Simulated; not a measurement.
## Geometry relaxation, with input and output: TiO$_{2}$ (part 1 of 3)

The run: geometry relaxation of TiO$_{2}$ (P-1, 9 atoms in the cell). Method and program: DFT PBE+U, scalar-relativistic, plane waves, PAW, Ueff = 4 eV on Ti d, no spin polarisation.

The structure derives from a Materials Project entry. It belongs to a series of runs on one base structure; here: uniaxial strain along c, a, b and atoms relaxed: -2.0 %. Figures and captions count atoms from 1; the log counts them from 0 in places.

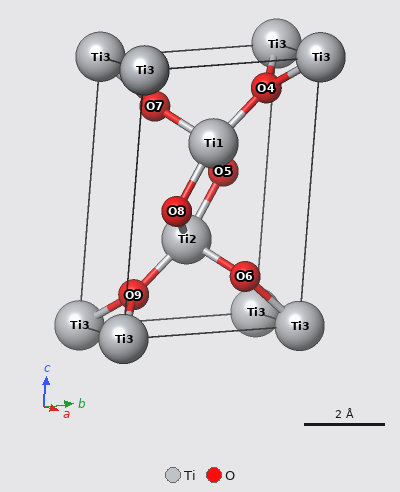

Figure 1. The input geometry (ball-and-stick view of the cell of the calculation, seen slightly off an axis; atoms are numbered from 1 in the order of the input). Near neighbours in the crystal (not all of them lie inside the picture): Ti has 6 O at 1.97 to 1.99 Å; O has 3 Ti at 1.97 to 1.99 Å.

The input
```yaml
crystal:
  lattice:
    - [3.0271220263, -0.0005176818, -0.0150843186]
    - [-0.0004921022, 4.7958388076, -0.0257419581]
    - [1.4771966114, 0.2071061982, 7.0056744499]
  atoms:
    - { symbol: Ti, position: [0.6617090358, 0.5151212869, 0.6864408043] }
    - { symbol: Ti, position: [0.3455912593, 0.4856313457, 0.3149665342] }
    - { symbol: Ti, position: [0.0036505573, 0.0003763518, 0.0007036476] }
    - { symbol: O, position: [0.5666694485, 0.8167492666, 0.8731871411] }
    - { symbol: O, position: [0.2277665477, 0.6953204522, 0.5521529791] }
    - { symbol: O, position: [0.9059253395, 0.6925229337, 0.1947012004] }
    - { symbol: O, position: [0.1013746918, 0.3082297291, 0.8067061647] }
    - { symbol: O, position: [0.7795334165, 0.3054321685, 0.4492543339] }
    - { symbol: O, position: [0.4406306936, 0.1840034752, 0.1282201849] }
basis:
  ecutwfc: 420
kpoints:
  mp_grid: { grid: [8, 6, 8] }
hamiltonian:
  xc: pbe
  hubbard: { sites: [{ species: Ti, l: d, u_eff: 4.0 }] }
scf:
  occupations: { method: gaussian, width: 0.02 }
output:
  forces: true
  stress: true
  eigenvalues: true
  write_density: true
  write_potential: true
  elf: true
  volumetric_format: npy
relax:
  adjacent_minimum: "off"
  f_tol: 0.008
  max_steps: 40
  cell: { stress_tol: 0.015, fix: [c, angles] }
```

Run on 2 threads of Arm Neoverse V1, 24 GiB of memory available, shared host.

Command:
```bash
dft run input.yaml --threads 2 --pin off --max-ram 5120MiB --backend cpu --events-out ev --progress --plain --runs-dir out
```

Log
```
Warning: the atoms were moved onto the symmetric positions of the space group found under crystal.symmetry.tolerance 1.0e-5 (fractional; no operation is sought that the atoms, as they stand in a round, miss by more than twice it, and no atom is moved by as much as it), and the run uses the moved positions. Before a round's move an operation carried an atom to 2.67e-6 Å from where it should land, the largest such distance. Atom 2 (counting from 0) moved farthest, by 1.34e-6 Å; the longest move in fractions of the cell, of whichever atom, is 0.04 of the tolerance, in 1 round. To run the atoms as typed, lower crystal.symmetry.tolerance until the operations that they miss are no longer found, or set crystal.symmetry.detect: false (a key that needs symmetry detection or time reversal refuses this as the deck is read). The positions used, in the order of the run's atom list: position: [0.66170899825, 0.5151213050111111, 0.6864408006277778]; position: [0.34559122175, 0.4856313638111111, 0.3149665305277778]; position: [0.003650109999999993, 0.00037633441111110976, 0.000703665577777776]; position: [0.56666948745, 0.8167492301111111, 0.8731871436777777]; position: [0.22776667560000002, 0.6953204762611112, 0.5521529881777778]; position: [0.90592543385, 0.6925229367111111, 0.19470118342777779]; position: [0.10137478615, 0.30822973211111115, 0.8067061477277778]; position: [0.7795335444, 0.3054321925611111, 0.4492543429777778]; position: [0.44063073255, 0.1840034387111111, 0.12822018747777783];
Ti: projections on atomic orbitals take those of the free atom [Ne] 3s2 3p6 3d2 4s2, of charge +0.00 (hamiltonian.pseudopotentials.projection_atoms); the dataset's partial waves leave at most 4.1e-7 of an orbital's norm unspanned inside its sphere
O: projections on atomic orbitals take those of the free atom [He] 2s2 2p4, of charge +0.00 (hamiltonian.pseudopotentials.projection_atoms); the dataset's partial waves leave at most 1.9e-8 of an orbital's norm unspanned inside its sphere
Engine: dft, aarch64-unknown-linux-gnu
Pseudopotentials: kind: paw
Pseudopotential: Ti, paw, valence charge 12, recommended cutoff 420 eV (normal), Ti.paw
Pseudopotential: O, paw, valence charge 6, recommended cutoff 420 eV (normal), O.paw
Functional definition: PBE
  parameter kappa = 0.804
  parameter beta = 0.06672455060314922
  exchange = pbe_x(kappa = kappa, mu = beta*pi^2/3)
  correlation = pbe_c(beta = beta)
Crystal: 9 atoms, lattice volume = 101.829 Å³
Basis set: ecut = 420 eV, 1963 PW (Γ), exchange–correlation on 48×72×96 points (8 copies of the dense FFT grid, shifted against one another)
Bands: 45, of which v1, the nominal top of the filled ones, is band 36 counted from 1 (35 counted from 0)
Symmetry: 2 space group operations
Space group: P-1 (ITA 2), of the structure as read, at distance tolerance 4.7e-5 Å
k-points: 196 of 384
Non-local potential: Ti, projectors of the file, l = 0: 3, l = 1: 2, l = 2: 3, l = 3: 1
Non-local potential: O, projectors of the file, l = 0: 2, l = 1: 2, l = 2: 1
PAW form: soft (Blöchl's): semilocal exchange-correlation on the pseudo side does not see the compensation charge
PAW one-centre angular grid: Ti, 590 points (default); XC on 64 Gauss nodes
PAW one-centre angular grid: O, 110 points (default); XC on 64 Gauss nodes
Initial density: superposition of atomic densities (chi_scale 0.1, normalization cell, long waves of neutral atoms under a Hubbard term (reshape's long-wave potential 0.07 eV rms, cloud 2.26 Å wide))
Initial wavefunctions: pseudopotential atomic-orbital guess
Functional: x = pbe(κ = 0.804, μ = 0.2195149727645171), c = pbe(β = 0.06672455060314922)
SCF iter   1: F=—  HF=-10906.951147 eV  |F-HF|=—  |Δ(HF+E_count)|=         —  Δρ=8.80e-2  dr2=8.52e0  ethr=3.10e-3  ⟨swp⟩=5.2  Hψ=33704  notcnv=0
preconditioner: auto → Resta (q_TF=auto, 2.575 Å⁻¹)  ε∞=7.1  [insulator: Δε(μ)=3.450 eV  Ē_g=10.302 eV  σ=0.020 eV  W_gap=1.00  n_scr=30 (ndim 8)  ℏωp=25.5 eV  f_vac=0.019  D(μ)=0.00/eV (n_scr^D=0)  ε∞_Penn≈7.1]
SCF iter   2: F=—  HF=-10905.964730 eV  |F-HF|=—  |Δ(HF+E_count)|=   9.86e-1  Δρ=5.22e-2  dr2=2.08e0  ethr=3.10e-3  ⟨swp⟩=3.0  Hψ=17349  notcnv=0  defer=378
SCF iter   3: F=—  HF=-10905.833239 eV  |F-HF|=—  |Δ(HF+E_count)|=   1.31e-1  Δρ=2.45e-2  dr2=6.17e-1  ethr=2.89e-3  ⟨swp⟩=2.3  Hψ=13435  notcnv=0  defer=378
SCF iter   4: F=—  HF=-10905.866429 eV  |F-HF|=—  |Δ(HF+E_count)|=   3.32e-2  Δρ=8.96e-3  dr2=1.11e-1  ethr=8.57e-4  ⟨swp⟩=2.6  Hψ=13701  notcnv=0  defer=373
SCF iter   5: F=—  HF=-10905.867154 eV  |F-HF|=—  |Δ(HF+E_count)|=   7.25e-4  Δρ=3.36e-3  dr2=1.73e-2  ethr=1.55e-4  ⟨swp⟩=2.7  Hψ=14845  notcnv=0  defer=357
SCF iter   6: F=—  HF=-10905.868927 eV  |F-HF|=—  |Δ(HF+E_count)|=   1.77e-3  Δρ=1.33e-3  dr2=2.72e-3  ethr=2.41e-5  ⟨swp⟩=2.4  Hψ=13871  notcnv=0  defer=347
SCF iter   7: F=—  HF=-10905.870638 eV  |F-HF|=—  |Δ(HF+E_count)|=   1.71e-3  Δρ=4.87e-4  dr2=2.87e-4  ethr=3.78e-6  ⟨swp⟩=2.0  Hψ=12781  notcnv=0  defer=345
SCF iter   8: F=—  HF=-10905.870804 eV  |F-HF|=—  |Δ(HF+E_count)|=   1.66e-4  Δρ=3.11e-4  dr2=9.75e-5  ethr=3.98e-7  ⟨swp⟩=2.0  Hψ=15208  notcnv=0  defer=345
SCF iter   9: F=—  HF=-10905.870804 eV  |F-HF|=—  |Δ(HF+E_count)|=   6.68e-7  Δρ=1.16e-4  dr2=1.67e-5  ethr=1.35e-7  ⟨swp⟩=2.0  Hψ=13170  notcnv=0  defer=345
SCF iter  10: F=—  HF=-10905.870807 eV  |F-HF|=—  |Δ(HF+E_count)|=   3.47e-6  Δρ=6.97e-5  dr2=4.94e-6  ethr=2.33e-8  ⟨swp⟩=2.0  Hψ=12447  notcnv=0  defer=345
SCF iter  11: F=—  HF=-10905.870807 eV  |F-HF|=—  |Δ(HF+E_count)|=   1.82e-7  Δρ=2.10e-5  dr2=5.01e-7  ethr=6.86e-9  ⟨swp⟩=2.0  Hψ=12668  notcnv=0  defer=345
SCF iter  12: F=-10905.870807 eV  HF=-10905.870807 eV  |F-HF|=2.67e-9  |Δ(HF+E_count)|=   1.33e-7  Δρ=8.84e-6  dr2=9.45e-8  ethr=1.39e-10  ⟨swp⟩=15.7  Hψ=63356  notcnv=0
SCF 1 converged in 12 iterations: F = -10905.870807 eV  dr2 = 9.45e-8
  greatest PAW one-centre occupation: 0.999 electrons in one spin orbital (limit 2), on the Ti atom at site 2 (counted from 0), in its partial waves of l = 0
relax step   1: F+E_penalty+E_count = -10905.87080716 eV  Δ(F+E_penalty+E_count) = +0.000e0 eV  max|allowed force component| = 1.226e-1 eV/Å  Δτ_max = 0.0000 Å  P = +2.264 GPa  Ω = 101.829 Å³  fix = [c, alpha, beta, gamma]  reactions: c +4.795 GPa; alpha -0.308, beta -0.375, gamma +0.093 GPa/rad  (12 SCF iters, dr2 threshold 1.00e-7 eV, accepted)
Crystal: 9 atoms, lattice volume = 102.351 Å³
Basis set: ecut = 420 eV, 1979 PW (Γ), exchange–correlation on 48×72×96 points (8 copies of the dense FFT grid, shifted against one another)
Initial density: handed on by an earlier stage of this run
Initial wavefunctions: those handed on with the density
iter 1 solved again at ethr=2.12e-6 eV; its pass at ethr=3.10e-3 eV (dr2=1.52e-3 eV) is discarded
SCF iter   1: F=—  HF=-10905.872692 eV  |F-HF|=—  |Δ(HF+E_count)|=         —  Δρ=1.41e-3  dr2=1.48e-3  ethr=2.12e-6  ⟨swp⟩=2.4  Hψ=49787  notcnv=0
preconditioner: auto → Resta (q_TF=auto, 2.573 Å⁻¹)  ε∞=7.9  [insulator: Δε(μ)=2.716 eV  Ē_g=9.651 eV  σ=0.020 eV  W_gap=1.00  n_scr=30 (ndim 8)  ℏωp=25.4 eV  f_vac=0.086  D(μ)=0.00/eV (n_scr^D=0)  ε∞_Penn≈7.9]
SCF iter   2: F=—  HF=-10905.872572 eV  |F-HF|=—  |Δ(HF+E_count)|=   1.19e-4  Δρ=7.28e-4  dr2=3.82e-4  ethr=2.05e-6  ⟨swp⟩=2.0  Hψ=13520  notcnv=0
SCF iter   3: F=—  HF=-10905.872568 eV  |F-HF|=—  |Δ(HF+E_count)|=   3.79e-6  Δρ=3.83e-4  dr2=1.04e-4  ethr=5.31e-7  ⟨swp⟩=2.0  Hψ=11457  notcnv=0
SCF iter   4: F=—  HF=-10905.872597 eV  |F-HF|=—  |Δ(HF+E_count)|=   2.82e-5  Δρ=1.34e-4  dr2=2.02e-5  ethr=1.45e-7  ⟨swp⟩=2.2  Hψ=13587  notcnv=0
SCF iter   5: F=—  HF=-10905.872602 eV  |F-HF|=—  |Δ(HF+E_count)|=   5.36e-6  Δρ=4.68e-5  dr2=3.33e-6  ethr=2.81e-8  ⟨swp⟩=2.0  Hψ=12348  notcnv=0
SCF iter   6: F=-10905.872603 eV  HF=-10905.872603 eV  |F-HF|=1.82e-8  |Δ(HF+E_count)|=   7.28e-7  Δρ=1.97e-5  dr2=5.70e-7  ethr=1.25e-9  ⟨swp⟩=11.0  Hψ=65909  notcnv=0
SCF 2 converged in 6 iterations: F = -10905.872603 eV  dr2 = 5.70e-7
relax step   2: F+E_penalty+E_count = -10905.87260270 eV  Δ(F+E_penalty+E_count) = -1.796e-3 eV  max|allowed force component| = 4.300e-2 eV/Å  Δτ_max = 0.0066 Å  P = +1.450 GPa  Ω = 102.351 Å³  energy of the carried Pulay correction = -2.235e-3 eV  fix = [c, alpha, beta, gamma]  reactions: c +3.742 GPa; alpha -0.343, beta -0.487, gamma +0.114 GPa/rad  (6 SCF iters, dr2 threshold 9.00e-7 eV, accepted)
Crystal: 9 atoms, lattice volume = 102.535 Å³
Basis set: ecut = 420 eV, 1983 PW (Γ), exchange–correlation on 48×72×96 points (8 copies of the dense FFT grid, shifted against one another)
iter 1 solved again at ethr=2.93e-7 eV; its pass at ethr=3.10e-3 eV (dr2=2.11e-4 eV) is discarded
SCF iter   1: F=—  HF=-10905.872460 eV  |F-HF|=—  |Δ(HF+E_count)|=         —  Δρ=4.84e-4  dr2=1.93e-4  ethr=2.93e-7  ⟨swp⟩=2.0  Hψ=42695  notcnv=0
preconditioner: auto → Resta (q_TF=auto, 2.572 Å⁻¹)  ε∞=7.9  [insulator: Δε(μ)=2.721 eV  Ē_g=9.644 eV  σ=0.020 eV  W_gap=1.00  n_scr=30 (ndim 8)  ℏωp=25.4 eV  f_vac=0.086  D(μ)=0.00/eV (n_scr^D=0)  ε∞_Penn≈7.9]
SCF iter   2: F=—  HF=-10905.872436 eV  |F-HF|=—  |Δ(HF+E_count)|=   2.49e-5  Δρ=2.58e-4  dr2=6.65e-5  ethr=2.68e-7  ⟨swp⟩=2.0  Hψ=12870  notcnv=0
SCF iter   3: F=—  HF=-10905.872431 eV  |F-HF|=—  |Δ(HF+E_count)|=   4.70e-6  Δρ=1.44e-4  dr2=2.09e-5  ethr=9.24e-8  ⟨swp⟩=2.0  Hψ=11560  notcnv=0
SCF iter   4: F=—  HF=-10905.872429 eV  |F-HF|=—  |Δ(HF+E_count)|=   1.49e-6  Δρ=3.22e-5  dr2=1.32e-6  ethr=2.90e-8  ⟨swp⟩=2.0  Hψ=12492  notcnv=0
SCF iter   5: F=—  HF=-10905.872430 eV  |F-HF|=—  |Δ(HF+E_count)|=   5.59e-7  Δρ=1.73e-5  dr2=3.24e-7  ethr=3.86e-10  ⟨swp⟩=10.2  Hψ=63718  notcnv=0
SCF iter   6: F=-10905.872430 eV  HF=-10905.872430 eV  |F-HF|=6.70e-8  |Δ(HF+E_count)|=   6.63e-8  Δρ=1.05e-5  dr2=1.47e-7  ethr=3.86e-10  ⟨swp⟩=9.0  Hψ=55809  notcnv=0
SCF 3 converged in 6 iterations: F = -10905.872430 eV  dr2 = 1.47e-7
relax step   3: F+E_penalty+E_count = -10905.87242988 eV  Δ(F+E_penalty+E_count) = +1.728e-4 eV  max|allowed force component| = 2.075e-2 eV/Å  Δτ_max = 0.0049 Å  P = +1.070 GPa  Ω = 102.535 Å³  energy of the carried Pulay correction = -3.015e-3 eV  fix = [c, alpha, beta, gamma]  reactions: c +3.400 GPa; alpha -0.327, beta -0.497, gamma +0.082 GPa/rad  (6 SCF iters, dr2 threshold 2.78e-7 eV, accepted)
Crystal: 9 atoms, lattice volume = 102.530 Å³
Basis set: ecut = 420 eV, 1981 PW (Γ), exchange–correlation on 48×72×96 points (8 copies of the dense FFT grid, shifted against one another)
iter 1 solved again at ethr=3.23e-7 eV; its pass at ethr=3.10e-3 eV (dr2=2.33e-4 eV) is discarded
SCF iter   1: F=—  HF=-10905.872708 eV  |F-HF|=—  |Δ(HF+E_count)|=         —  Δρ=5.90e-4  dr2=2.45e-4  ethr=3.23e-7  ⟨swp⟩=2.1  Hψ=39677  notcnv=0
preconditioner: auto → Resta (q_TF=auto, 2.572 Å⁻¹)  ε∞=7.9  [insulator: Δε(μ)=2.728 eV  Ē_g=9.648 eV  σ=0.020 eV  W_gap=1.00  n_scr=30 (ndim 8)  ℏωp=25.4 eV  f_vac=0.085  D(μ)=0.00/eV (n_scr^D=0)  ε∞_Penn≈7.9]
SCF iter   2: F=—  HF=-10905.872704 eV  |F-HF|=—  |Δ(HF+E_count)|=   3.58e-6  Δρ=3.54e-4  dr2=9.01e-5  ethr=3.23e-7  ⟨swp⟩=1.2  Hψ=9231  notcnv=0
SCF iter   3: F=—  HF=-10905.872707 eV  |F-HF|=—  |Δ(HF+E_count)|=   3.26e-6  Δρ=2.07e-4  dr2=3.90e-5  ethr=1.25e-7  ⟨swp⟩=2.0  Hψ=13151  notcnv=0
SCF iter   4: F=—  HF=-10905.872693 eV  |F-HF|=—  |Δ(HF+E_count)|=   1.38e-5  Δρ=3.54e-5  dr2=6.17e-7  ethr=5.41e-8  ⟨swp⟩=2.0  Hψ=12619  notcnv=0
SCF iter   5: F=-10905.872694 eV  HF=-10905.872694 eV  |F-HF|=1.76e-8  |Δ(HF+E_count)|=   7.18e-7  Δρ=7.76e-6  dr2=6.32e-8  ethr=9.12e-11  ⟨swp⟩=7.0  Hψ=59707  notcnv=0
SCF 4 converged in 5 iterations: F = -10905.872694 eV  dr2 = 6.32e-8
relax step   4: F+E_penalty+E_count = -10905.87269418 eV  Δ(F+E_penalty+E_count) = -2.643e-4 eV  max|allowed force component| = 7.313e-3 eV/Å  Δτ_max = 0.0078 Å  P = +1.115 GPa  Ω = 102.530 Å³  energy of the carried Pulay correction = -2.995e-3 eV  fix = [c, alpha, beta, gamma]  reactions: c +3.350 GPa; alpha -0.405, beta -0.486, gamma +0.090 GPa/rad  (5 SCF iters, dr2 threshold 6.56e-8 eV, accepted)
Initial wavefunctions: pseudopotential atomic-orbital guess (no wavefunctions were taken with the density)
iter 1 solved again at ethr=2.91e-8 eV; its pass at ethr=3.10e-3 eV (dr2=2.09e-5 eV) is discarded
SCF iter   1: F=—  HF=-10905.875889 eV  |F-HF|=—  |Δ(HF+E_count)|=         —  Δρ=1.38e-4  dr2=1.46e-6  ethr=2.91e-8  ⟨swp⟩=4.1  Hψ=61389  notcnv=0
preconditioner: auto → Resta (q_TF=auto, 2.572 Å⁻¹)  ε∞=7.9  [insulator: Δε(μ)=2.729 eV  Ē_g=9.649 eV  σ=0.020 eV  W_gap=1.00  n_scr=30 (ndim 8)  ℏωp=25.4 eV  f_vac=0.086  D(μ)=0.00/eV (n_scr^D=0)  ε∞_Penn≈7.9]
SCF iter   2: F=—  HF=-10905.876059 eV  |F-HF|=—  |Δ(HF+E_count)|=   1.70e-4  Δρ=7.00e-5  dr2=5.16e-7  ethr=2.02e-9  ⟨swp⟩=2.0  Hψ=13524  notcnv=0
SCF iter   3: F=—  HF=-10905.876107 eV  |F-HF|=—  |Δ(HF+E_count)|=   4.84e-5  Δρ=3.02e-5  dr2=9.44e-8  ethr=7.17e-10  ⟨swp⟩=2.0  Hψ=12289  notcnv=0
SCF iter   4: F=—  HF=-10905.876117 eV  |F-HF|=—  |Δ(HF+E_count)|=   9.99e-6  Δρ=2.27e-6  dr2=3.73e-9  ethr=1.31e-10  ⟨swp⟩=2.0  Hψ=13524  notcnv=0
SCF iter   5: F=—  HF=-10905.876117 eV  |F-HF|=—  |Δ(HF+E_count)|=   5.24e-9  Δρ=1.40e-6  dr2=1.97e-9  ethr=5.18e-12  ⟨swp⟩=2.0  Hψ=13524  notcnv=0
SCF iter   6: F=—  HF=-10905.876117 eV  |F-HF|=—  |Δ(HF+E_count)|=  7.66e-10  Δρ=6.04e-7  dr2=3.98e-10  ethr=2.74e-12  ⟨swp⟩=2.0  Hψ=13021  notcnv=0
SCF iter   7: F=—  HF=-10905.876117 eV  |F-HF|=—  |Δ(HF+E_count)|=  7.33e-10  Δρ=2.19e-7  dr2=6.03e-11  ethr=1.00e-12  ⟨swp⟩=2.0  Hψ=11391  notcnv=0
SCF iter   8: F=-10905.876117 eV  HF=-10905.876117 eV  |F-HF|=0.00e0  |Δ(HF+E_count)|=  4.73e-11  Δρ=5.18e-8  dr2=3.66e-12  ethr=1.00e-12  ⟨swp⟩=5.0  Hψ=40753  notcnv=0
SCF 5 converged in 8 iterations: F = -10905.876117 eV  dr2 = 3.66e-12
relax step   5: F+E_penalty+E_count = -10905.87611734 eV  Δ(F+E_penalty+E_count) = -3.423e-3 eV  max|allowed force component| = 7.387e-3 eV/Å  Δτ_max = 0.0000 Å  P = +1.175 GPa  Ω = 102.530 Å³  fix = [c, alpha, beta, gamma]  reactions: c +3.390 GPa; alpha -0.403, beta -0.480, gamma +0.090 GPa/rad  stress off target by 1.44e-1 GPa on what of the cell is left free  SCF on the basis re-selected at this cell (its energy is not comparable with the rows above)  (8 SCF iters)
basis re-selected at this cell: Δ(F+E_penalty+E_count) = -3.423e-3 eV, ΔP = +0.060 GPa vs the last step (what re-selecting the basis moved, of the pressure what is left beyond the Pulay correction that the steps carried, after the strain that the cell walked since its last selection, with what the two solves' SCF thresholds leave and, on support functions, any second-order correction that the steps lacked; it is no measure of the basis error at this ecutwfc). This SCF's stress stands 1.44e-1 GPa from its target on what of the cell is left free (relax.cell.stress_tol is 1.50e-2 GPa) and its largest allowed force component is 7.39e-3 eV/Å (relax.f_tol is 8.00e-3 eV/Å): not within both, so this SCF does not close the relaxation
Crystal: 9 atoms, lattice volume = 102.609 Å³
Basis set: ecut = 420 eV, 1985 PW (Γ), exchange–correlation on 48×72×96 points (8 copies of the dense FFT grid, shifted against one another)
iter 1 solved again at ethr=7.45e-8 eV; its pass at ethr=3.10e-3 eV (dr2=5.37e-5 eV) is discarded
SCF iter   1: F=—  HF=-10905.875827 eV  |F-HF|=—  |Δ(HF+E_count)|=         —  Δρ=2.48e-4  dr2=5.58e-5  ethr=7.45e-8  ⟨swp⟩=3.0  Hψ=43382  notcnv=0
preconditioner: auto → Resta (q_TF=auto, 2.572 Å⁻¹)  ε∞=7.9  [insulator: Δε(μ)=2.728 eV  Ē_g=9.645 eV  σ=0.020 eV  W_gap=1.00  n_scr=30 (ndim 8)  ℏωp=25.4 eV  f_vac=0.086  D(μ)=0.00/eV (n_scr^D=0)  ε∞_Penn≈7.9]
SCF iter   2: F=—  HF=-10905.875830 eV  |F-HF|=—  |Δ(HF+E_count)|=   3.46e-6  Δρ=1.37e-4  dr2=1.44e-5  ethr=7.45e-8  ⟨swp⟩=2.0  Hψ=12168  notcnv=0
SCF iter   3: F=—  HF=-10905.875820 eV  |F-HF|=—  |Δ(HF+E_count)|=   1.00e-5  Δρ=7.45e-5  dr2=4.81e-6  ethr=2.00e-8  ⟨swp⟩=2.1  Hψ=12021  notcnv=0
SCF iter   4: F=—  HF=-10905.875820 eV  |F-HF|=—  |Δ(HF+E_count)|=   2.49e-8  Δρ=1.71e-5  dr2=2.43e-7  ethr=6.68e-9  ⟨swp⟩=2.0  Hψ=13086  notcnv=0
SCF iter   5: F=—  HF=-10905.875820 eV  |F-HF|=—  |Δ(HF+E_count)|=   9.36e-8  Δρ=9.30e-6  dr2=8.17e-8  ethr=7.21e-11  ⟨swp⟩=9.1  Hψ=54996  notcnv=0
SCF iter   6: F=-10905.875820 eV  HF=-10905.875820 eV  |F-HF|=1.44e-9  |Δ(HF+E_count)|=   2.53e-8  Δρ=4.16e-6  dr2=1.72e-8  ethr=7.21e-11  ⟨swp⟩=8.2  Hψ=51464  notcnv=0
SCF 6 converged in 6 iterations: F = -10905.875820 eV  dr2 = 1.72e-8
relax step   6: F+E_penalty+E_count = -10905.87582029 eV  Δ(F+E_penalty+E_count) = +2.971e-4 eV  max|allowed force component| = 9.347e-3 eV/Å  Δτ_max = 0.0019 Å  P = +1.078 GPa  Ω = 102.609 Å³  energy of the carried Pulay correction = -3.503e-4 eV  fix = [c, alpha, beta, gamma]  reactions: c +3.271 GPa; alpha -0.391, beta -0.495, gamma +0.087 GPa/rad  (6 SCF iters, dr2 threshold 5.19e-8 eV, accepted)
Crystal: 9 atoms, lattice volume = 102.594 Å³
iter 1 solved again at ethr=1.91e-8 eV; its pass at ethr=3.10e-3 eV (dr2=1.37e-5 eV) is discarded
```

Timing: the PBE+U cell relaxation behind this (9 atoms in its input) took 5.1 min of wall time on 2 threads of Arm Neoverse V1. The machine was shared, so the time is rough. The program was a development build.
